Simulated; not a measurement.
# Molecular dynamics of C3H5NO

The run: molecular dynamics of C3H5NO. Method and program: RKS r2SCAN-d3bjatm/6-31G*.

The geometry comes from this level: PBE0-D4/def2-TZVP. Figures and captions count atoms from 1; the log counts them from 0 in places.

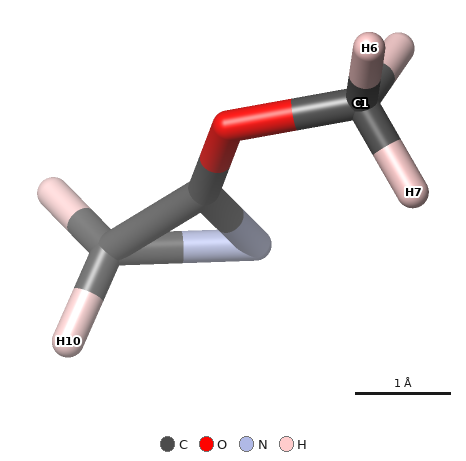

The starting structure (stick view, seen at a tilt; atoms are numbered from 1 in the order of the input). Bond lengths as drawn: C–C 1.42 Å, C–H 1.09 Å, C–N 1.25 to 1.56 Å and C–O 1.31 to 1.43 Å.

### The input
```yaml
crystal:
  periodic: [false, false, false]
  atoms:
    - {symbol: C, position_ang: [-1.384991, -1.047185, -0.212443]}
    - {symbol: O, position_ang: [-0.912652, 0.207974, 0.293805]}
    - {symbol: C, position_ang: [0.368472, 0.388572, 0.115193]}
    - {symbol: N, position_ang: [1.381815, -0.164034, -0.360977]}
    - {symbol: C, position_ang: [1.490454, 1.244254, 0.294444]}
    - {symbol: H, position_ang: [-2.451842, -1.072052, -0.006350]}
    - {symbol: H, position_ang: [-1.201169, -1.111804, -1.286214]}
    - {symbol: H, position_ang: [-0.878303, -1.870529, 0.293848]}
    - {symbol: H, position_ang: [2.004744, 1.294312, 1.251199]}
    - {symbol: H, position_ang: [1.666573, 2.079293, -0.379404]}
basis:
  gaussian: {orbitals: "6-31G*"}
hamiltonian: {xc: {name: r2SCAN}, dispersion: d3bjatm}
md: {timestep: 1 fs, n_steps: 20, ensemble: nvt_nose_hoover, temperature: 500, initial_velocities: maxwell_boltzmann, seed: 852}
```

Run on 2 threads of Arm Neoverse V1, 23 GiB of memory available, shared host.

Launched with:
```bash
dft run in.yaml --threads 2 --pin off --events-out ev --progress --plain --max-ram 4352MiB
```

### What the program printed
```
Functional definition: r2SCAN
  name "r2SCAN"
  cite "Furness, Kaplan, Ning, Perdew & Sun, J. Phys. Chem. Lett. 11, 8208 (2020) doi:10.1021/acs.jpclett.0c02405"
  cite "Furness, Kaplan, Ning, Perdew & Sun, J. Phys. Chem. Lett. 11, 9248 (2020) doi:10.1021/acs.jpclett.0c03077"
  parent r2scan
  parameter k0 = 0.174
  parameter k1 = 0.065
  parameter a1 = 4.9479
  exchange = r2scan_x(k0 = k0, k1 = k1, a1 = a1)
  correlation = r2scan_c
1028 factors; their error is unknown
mean field evaluation 1: about -6717.7636 eV, gradient 5.0e1 eV
mean field evaluation 2: about -6711.7395 eV, gradient 7.1e1 eV
mean field evaluation 4: about -6723.2064 eV, gradient 3.9e0 eV
mean field evaluation 8: about -6723.2402 eV, gradient 2.0e-1 eV
mean field evaluation 16: about -6723.1616 eV, gradient 2.9e-4 eV
mean field -6723.16161770 eV, -247.0716323280 hartree, gradient 6.0e-5 eV, S^2 0.000000; 0 other end points of the search recorded, 0 dependent functions left out
the calculation of the forces begins
reference -6723.16162386 eV, -247.0716325542 hartree; 19, 19 occupied and 66, 66 virtual orbitals, 1028 factors
md step     0: t =     0.00 fs  T =   500.0 K  F+E_penalty+E_count = -6723.20693144 eV  E_kin = 0.517040 eV  conserved = -6722.68989145 eV  (29 SCF iters)
these checks for a lower state are left out or cut short: starts, cluster_reference, orbital_swaps, neighbouring_geometries, increment
1028 factors; their error is unknown
mean field -6723.10603698 eV, -247.0695897742 hartree, gradient 1.7e-5 eV, S^2 0.000000; 0 other end points of the search recorded, 0 dependent functions left out
[... from here on the field's lines of each further geometry are left out, up to the last ...]
md step     1: t =     1.00 fs  T =   449.1 K  F+E_penalty+E_count = -6723.15131444 eV  E_kin = 0.464374 eV  conserved = -6722.68694130 eV  (31 SCF iters)
md step     2: t =     2.00 fs  T =   347.1 K  F+E_penalty+E_count = -6723.04065314 eV  E_kin = 0.358930 eV  conserved = -6722.68173424 eV  (31 SCF iters)
md step     3: t =     3.00 fs  T =   262.6 K  F+E_penalty+E_count = -6722.95147800 eV  E_kin = 0.271558 eV  conserved = -6722.67995758 eV  (32 SCF iters)
md step     4: t =     4.00 fs  T =   222.9 K  F+E_penalty+E_count = -6722.91228461 eV  E_kin = 0.230491 eV  conserved = -6722.68187480 eV  (32 SCF iters)
md step     5: t =     5.00 fs  T =   205.4 K  F+E_penalty+E_count = -6722.89615986 eV  E_kin = 0.212386 eV  conserved = -6722.68391909 eV  (33 SCF iters)
md step     6: t =     6.00 fs  T =   182.2 K  F+E_penalty+E_count = -6722.87201302 eV  E_kin = 0.188395 eV  conserved = -6722.68384481 eV  (33 SCF iters)
md step     7: t =     7.00 fs  T =   156.1 K  F+E_penalty+E_count = -6722.84235873 eV  E_kin = 0.161461 eV  conserved = -6722.68121726 eV  (33 SCF iters)
md step     8: t =     8.00 fs  T =   162.6 K  F+E_penalty+E_count = -6722.84696212 eV  E_kin = 0.168188 eV  conserved = -6722.67920403 eV  (33 SCF iters)
md step     9: t =     9.00 fs  T =   223.3 K  F+E_penalty+E_count = -6722.91252353 eV  E_kin = 0.230872 eV  conserved = -6722.68224271 eV  (33 SCF iters)
md step    10: t =    10.00 fs  T =   297.0 K  F+E_penalty+E_count = -6722.99367015 eV  E_kin = 0.307073 eV  conserved = -6722.68743559 eV  (32 SCF iters)
md step    11: t =    11.00 fs  T =   317.1 K  F+E_penalty+E_count = -6723.01497324 eV  E_kin = 0.327920 eV  conserved = -6722.68820892 eV  (32 SCF iters)
md step    12: t =    12.00 fs  T =   272.5 K  F+E_penalty+E_count = -6722.96427419 eV  E_kin = 0.281752 eV  conserved = -6722.68400506 eV  (32 SCF iters)
md step    13: t =    13.00 fs  T =   216.4 K  F+E_penalty+E_count = -6722.90226687 eV  E_kin = 0.223735 eV  conserved = -6722.68031015 eV  (32 SCF iters)
md step    14: t =    14.00 fs  T =   198.0 K  F+E_penalty+E_count = -6722.88370142 eV  E_kin = 0.204793 eV  conserved = -6722.68096043 eV  (32 SCF iters)
md step    15: t =    15.00 fs  T =   212.4 K  F+E_penalty+E_count = -6722.90099394 eV  E_kin = 0.219671 eV  conserved = -6722.68367368 eV  (32 SCF iters)
md step    16: t =    16.00 fs  T =   223.4 K  F+E_penalty+E_count = -6722.91347959 eV  E_kin = 0.231044 eV  conserved = -6722.68512893 eV  (32 SCF iters)
md step    17: t =    17.00 fs  T =   211.8 K  F+E_penalty+E_count = -6722.89958056 eV  E_kin = 0.219016 eV  conserved = -6722.68362556 eV  (32 SCF iters)
md step    18: t =    18.00 fs  T =   200.9 K  F+E_penalty+E_count = -6722.88433108 eV  E_kin = 0.207797 eV  conserved = -6722.67996886 eV  (50 SCF iters)
md step    19: t =    19.00 fs  T =   237.5 K  F+E_penalty+E_count = -6722.92118168 eV  E_kin = 0.245634 eV  conserved = -6722.67940770 eV  (33 SCF iters)
the calculation of the forces begins
reference -6722.97065445 eV, -247.0646145578 hartree; 19, 19 occupied and 66, 66 virtual orbitals, 1028 factors
1028 factors; their error is unknown
mean field evaluation 192: about -6722.9706 eV, gradient 1.9e-5 eV
mean field -6722.97064836 eV, -247.0646143340 hartree, gradient 1.9e-5 eV, S^2 0.000000; 1 other end points of the search recorded, 0 dependent functions left out
the calculation of the forces begins
reference -6722.97065445 eV, -247.0646145578 hartree; 19, 19 occupied and 66, 66 virtual orbitals, 1028 factors
md step    20: t =    20.00 fs  T =   324.9 K  F+E_penalty+E_count = -6723.01583275 eV  E_kin = 0.335939 eV  conserved = -6722.68433094 eV  (51 SCF iters)
```

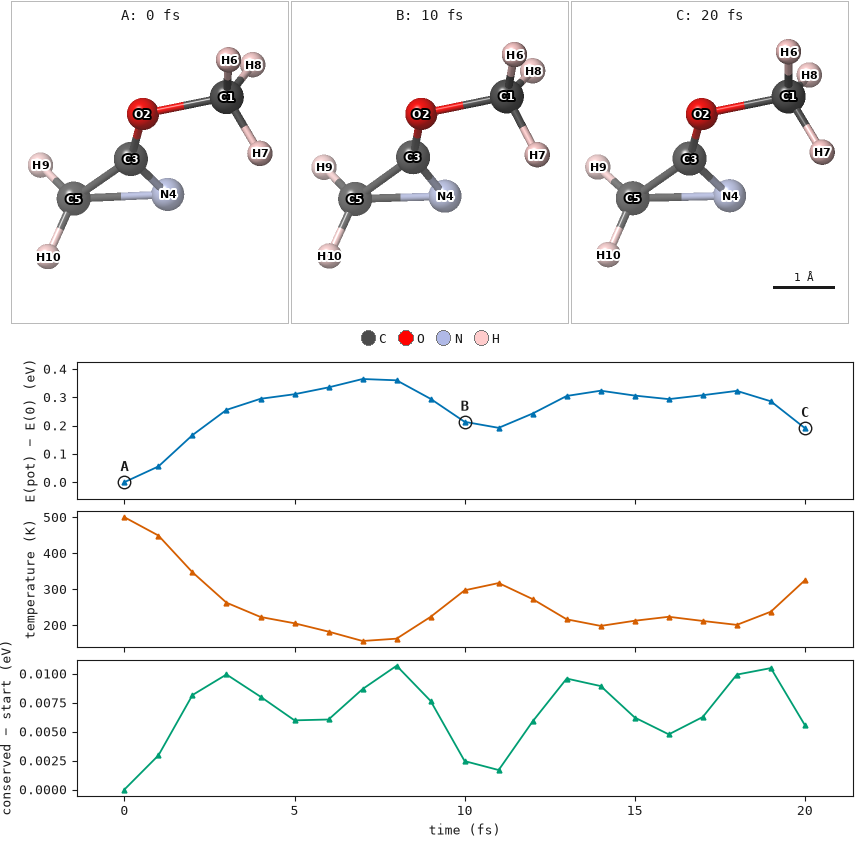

Frames of the molecular dynamics (ball-and-stick, seen at a tilt) above the curves, on which the letters mark them. The trajectory kept here has 21 frames over 20 fs. The temperature starts at 500 K, ranges from 156 to 500 K and averages 247 K over the second half. The potential energy ends 0.191 eV above its first value. The conserved quantity stays within 0.011 eV. After an unweighted best fit of the last frame on the first, the root-mean-square displacement is 0.10 Å, and H8 has moved furthest (0.17 Å).

```
Total energy: -6723.01583884 eV, -247.0662750537 hartree
Atom 0 at    -1.392859    -1.079081    -0.216723 Å, force    -0.057457     1.366136    -0.673715 eV/Å
Atom 1 at    -0.968683     0.239607     0.284976 Å, force     2.021872    -0.061039    -0.455864 eV/Å
Atom 2 at     0.386850     0.398601     0.139178 Å, force    -0.532899    -1.568626    -1.049236 eV/Å
Atom 3 at     1.421482    -0.190585    -0.384866 Å, force    -1.957147     1.190749     1.245499 eV/Å
Atom 4 at     1.503516     1.251371     0.311112 Å, force    -0.162687    -0.567942     0.121219 eV/Å
Atom 5 at    -2.416238    -1.154769     0.140996 Å, force    -0.058952    -0.317418     0.041824 eV/Å
Atom 6 at    -1.360771    -1.107090    -1.336056 Å, force     0.071967     0.069877     0.812694 eV/Å
Atom 7 at    -0.709346    -1.782315     0.212175 Å, force     0.189857    -0.905559     0.184913 eV/Å
Atom 8 at     2.025683     1.343666     1.245617 Å, force     0.286490    -0.189670     0.620397 eV/Å
Atom 9 at     1.657912     2.062361    -0.350993 Å, force     0.198956     0.983492    -0.847731 eV/Å
Dipole moment:    -0.375665    -0.016439     0.087036 e Å
```

### Trajectory as extended XYZ (Å, eV, eV/Å), 10 of the 21 frames kept, from step=0 to step=20
```
10
Properties=species:S:1:pos:R:3:forces:R:3 step=0 time_fs=0.0 energy=-6723.20693 temperature=500.0
C    -1.3850   -1.0472   -0.2124   -0.0682  -0.2784  -0.1198
O    -0.9127    0.2080    0.2938   -0.5714   0.2970   0.2609
C     0.3685    0.3886    0.1152   -0.3596   0.4142   0.2743
N     1.3818   -0.1640   -0.3610    0.8345  -0.8520  -0.5831
C     1.4905    1.2443    0.2944    0.0041   0.3391   0.1624
H    -2.4518   -1.0721   -0.0063   -0.1170   0.0228   0.0350
H    -1.2012   -1.1118   -1.2862    0.0341  -0.0024  -0.1331
H    -0.8783   -1.8705    0.2938    0.0745  -0.0967   0.0632
H     2.0047    1.2943    1.2512    0.1101   0.0188   0.1435
H     1.6666    2.0793   -0.3794    0.0589   0.1376  -0.1033
10
Properties=species:S:1:pos:R:3:forces:R:3 step=2 time_fs=2.0 energy=-6723.04065 temperature=347.1
C    -1.3831   -1.0396   -0.2121    0.0838  -1.5811   1.5187
O    -0.9184    0.2187    0.2918   -1.1662  -0.3475   0.3277
C     0.3528    0.3654    0.1131    1.1734   1.7095   0.5142
N     1.3921   -0.1467   -0.3545    0.6556  -1.4642  -0.8768
C     1.4983    1.2364    0.2906   -0.3746   0.8793  -0.1887
H    -2.4365   -1.1516    0.0058   -0.3927   0.4576   0.0657
H    -1.2073   -1.0968   -1.2489    0.2446  -0.0495  -1.5483
H    -0.8813   -1.9196    0.2853   -0.0721   0.9669  -0.3234
H     2.0213    1.2543    1.2622   -0.1136   0.2637  -0.3952
H     1.6617    2.1008   -0.4223   -0.0383  -0.8347   0.9061
10
Properties=species:S:1:pos:R:3:forces:R:3 step=4 time_fs=4.0 energy=-6722.91229 temperature=222.9
C    -1.3811   -1.0369   -0.2074   -0.3169  -1.9863   0.6382
O    -0.9269    0.2287    0.2906   -1.4057  -0.8195   0.3665
C     0.3408    0.3477    0.1125    2.4333   2.4372   0.5457
N     1.4042   -0.1335   -0.3504    0.1499  -1.8618  -1.0090
C     1.5050    1.2313    0.2862   -0.8245   0.6784   0.0154
H    -2.4348   -1.2139    0.0201   -0.1394   0.8005  -0.0402
H    -1.2053   -1.0835   -1.2646    0.0467  -0.0182  -0.7745
H    -0.8861   -1.9340    0.2656    0.1926   1.1139  -0.2241
H     2.0340    1.2243    1.2591   -0.1674   0.4477  -0.5073
H     1.6558    2.0929   -0.4327    0.0315  -0.7921   0.9893
10
Properties=species:S:1:pos:R:3:forces:R:3 step=7 time_fs=7.0 energy=-6722.84236 temperature=156.1
C    -1.3806   -1.0438   -0.1990   -1.0740  -0.5978  -1.9979
O    -0.9456    0.2397    0.2904   -0.6028  -1.1284   0.2316
C     0.3377    0.3357    0.1150    2.6128   2.5635   0.4628
N     1.4226   -0.1233   -0.3496   -0.6785  -2.1408  -1.0157
C     1.5095    1.2265    0.2805   -1.4651  -0.7036   1.0100
H    -2.4387   -1.2489    0.0373    0.1775   0.8689  -0.1460
H    -1.2034   -1.0649   -1.3219   -0.3687  -0.0460   1.1935
H    -0.8718   -1.8880    0.2271    0.9826  -0.1892   0.5133
H     2.0438    1.2116    1.2249    0.1213   0.4715   0.2137
H     1.6517    2.0397   -0.3908    0.2950   0.9019  -0.4653
10
Properties=species:S:1:pos:R:3:forces:R:3 step=9 time_fs=9.0 energy=-6722.91252 temperature=223.3
C    -1.3840   -1.0516   -0.2000   -0.6863   0.1093  -1.7968
O    -0.9602    0.2438    0.2910    0.4917  -1.0379   0.0286
C     0.3461    0.3380    0.1185    1.5616   2.1552   0.4017
N     1.4329   -0.1238   -0.3525   -1.0166  -2.0746  -0.8961
C     1.5071    1.2215    0.2802   -1.2451  -0.5757   1.0637
H    -2.4347   -1.2310    0.0425   -0.0148   0.5131  -0.0220
H    -1.2174   -1.0545   -1.3145   -0.3335  -0.1254   0.9168
H    -0.8213   -1.8564    0.2205    0.7766  -0.4729   0.5411
H     2.0540    1.2256    1.2072    0.2100   0.3381   0.5715
H     1.6611    2.0346   -0.3740    0.2564   1.1708  -0.8085
10
Properties=species:S:1:pos:R:3:forces:R:3 step=11 time_fs=11.0 energy=-6723.01497 temperature=317.1
C    -1.3895   -1.0594   -0.2064    0.5082  -0.0974   0.2230
O    -0.9736    0.2454    0.2917    1.5875  -0.7621  -0.1840
C     0.3594    0.3472    0.1233    0.1145   1.3954   0.2579
N     1.4404   -0.1299   -0.3578   -1.2298  -1.7479  -0.6300
C     1.5008    1.2149    0.2830   -0.0954   1.1315   0.4302
H    -2.4315   -1.1938    0.0471   -0.2822   0.0318   0.1763
H    -1.2435   -1.0487   -1.2752   -0.0751  -0.1764  -0.5875
H    -0.7435   -1.8404    0.2330   -0.3546   0.1779  -0.0398
H     2.0712    1.2525    1.2096   -0.0732   0.1446   0.2789
H     1.6794    2.0700   -0.3848   -0.0998  -0.0975   0.0748
10
Properties=species:S:1:pos:R:3:forces:R:3 step=13 time_fs=13.0 energy=-6722.90227 temperature=216.4
C    -1.3935   -1.0674   -0.2121    1.0888  -0.0260   1.7529
O    -0.9832    0.2452    0.2919    2.3822  -0.4385  -0.3514
C     0.3732    0.3608    0.1289   -1.1312   0.3660  -0.0447
N     1.4445   -0.1409   -0.3649   -1.4748  -1.1547  -0.2032
C     1.4942    1.2119    0.2874    1.1941   2.4200   0.2116
H    -2.4380   -1.1550    0.0581   -0.1433  -0.3429   0.2424
H    -1.2728   -1.0496   -1.2575    0.1152  -0.1923  -1.6053
H    -0.6783   -1.8187    0.2445   -1.2042   0.4232  -0.4550
H     2.0854    1.2849    1.2223   -0.4445  -0.0779  -0.1961
H     1.6942    2.1030   -0.3938   -0.3823  -0.9769   0.6488
10
Properties=species:S:1:pos:R:3:forces:R:3 step=16 time_fs=16.0 energy=-6722.91348 temperature=223.4
C    -1.3936   -1.0787   -0.2122    0.2031   1.2171  -0.3472
O    -0.9867    0.2431    0.2906    2.7852  -0.0608  -0.4709
C     0.3865    0.3823    0.1366   -1.7414  -1.1114  -0.6535
N     1.4427   -0.1626   -0.3760   -1.9530   0.0048   0.5799
C     1.4919    1.2216    0.2954    1.5923   1.9126   0.4068
H    -2.4513   -1.1233    0.0901    0.4807  -0.5885   0.0595
H    -1.3106   -1.0650   -1.3217   -0.0180  -0.1919   0.5596
H    -0.6630   -1.7641    0.2319   -0.6998  -0.5621  -0.1144
H     2.0751    1.3259    1.2280   -0.3736  -0.3003  -0.0573
H     1.6896    2.0877   -0.3657   -0.2754  -0.3195   0.0373
10
Properties=species:S:1:pos:R:3:forces:R:3 step=18 time_fs=18.0 energy=-6722.88433 temperature=200.9
C    -1.3924   -1.0820   -0.2122   -0.6572   2.0332  -1.5145
O    -0.9808    0.2413    0.2884    2.5682   0.0212  -0.4816
C     0.3887    0.3930    0.1394   -1.2882  -1.6046  -0.9577
N     1.4350   -0.1775   -0.3818   -2.1211   0.7181   1.0146
C     1.4966    1.2361    0.3023    0.6624   0.1665   0.6299
H    -2.4415   -1.1290    0.1156    0.4314  -0.5339  -0.0150
H    -1.3355   -1.0843   -1.3541   -0.0107  -0.0939   1.4083
H    -0.6901   -1.7482    0.2155    0.2897  -1.4042   0.3962
H     2.0497    1.3402    1.2279    0.0497  -0.2879   0.4928
H     1.6727    2.0579   -0.3412    0.0758   0.9856  -0.9730
10
Properties=species:S:1:pos:R:3:forces:R:3 step=20 time_fs=20.0 energy=-6723.01583 temperature=324.9
C    -1.3929   -1.0791   -0.2167   -0.0575   1.3661  -0.6737
O    -0.9687    0.2396    0.2850    2.0219  -0.0610  -0.4559
C     0.3869    0.3986    0.1392   -0.5329  -1.5686  -1.0492
N     1.4215   -0.1906   -0.3849   -1.9571   1.1907   1.2455
C     1.5035    1.2514    0.3111   -0.1627  -0.5679   0.1212
H    -2.4162   -1.1548    0.1410   -0.0590  -0.3174   0.0418
H    -1.3608   -1.1071   -1.3361    0.0720   0.0699   0.8127
H    -0.7093   -1.7823    0.2122    0.1899  -0.9056   0.1849
H     2.0257    1.3437    1.2456    0.2865  -0.1897   0.6204
H     1.6579    2.0624   -0.3510    0.1990   0.9835  -0.8477
```

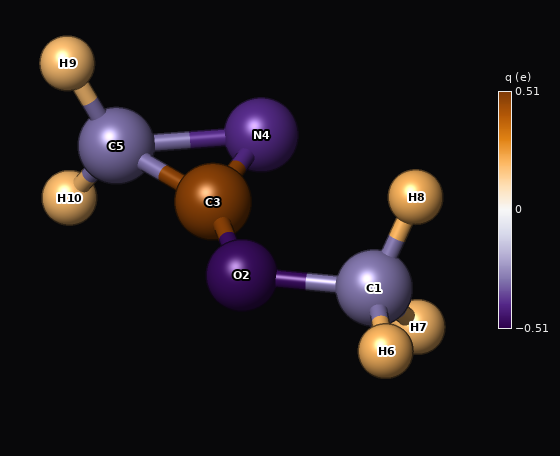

Mulliken charges, as the colour of each atom (ball-and-stick view, seen at a tilt; atoms are numbered from 1 in the order of the input). By element: C −0.30 to +0.48, O −0.47, N −0.40 and H +0.19 to +0.21 e.

### Summary

```json
{"quantity": "outcome", "value": "finished"}
{"quantity": "mean temperature over the second half", "value": "247 K"}
{"quantity": "trajectory", "value": "20 steps, 20 fs"}
{"quantity": "ensemble", "value": "nvt_nose_hoover"}
{"quantity": "temperature in the input", "value": "500 K"}
{"quantity": "time step", "value": "1 fs"}
{"quantity": "potential energy (last step)", "value": "−6723.0158 eV"}
{"quantity": "mean-field energy (last step)", "value": "−6722.9707 eV"}
{"quantity": "dispersion energy (last step)", "value": "−0.0452 eV"}
{"quantity": "SCF solution under orbital rotations (last step)", "value": "stable"}
{"quantity": "largest force (length of the vector) (last step)", "value": "2.608 eV/Å"}
{"quantity": "dipole moment (last step)", "value": "1.85 D"}
{"quantity": "wall time", "value": "56 s (CPU time 1.8 min)"}
{"quantity": "peak memory", "value": "0.18 GiB"}
```

### Notes

So short a trajectory is not equilibrated. The temperature stays far from the 500 K of the thermostat over the second half: the run isn't equilibrated.
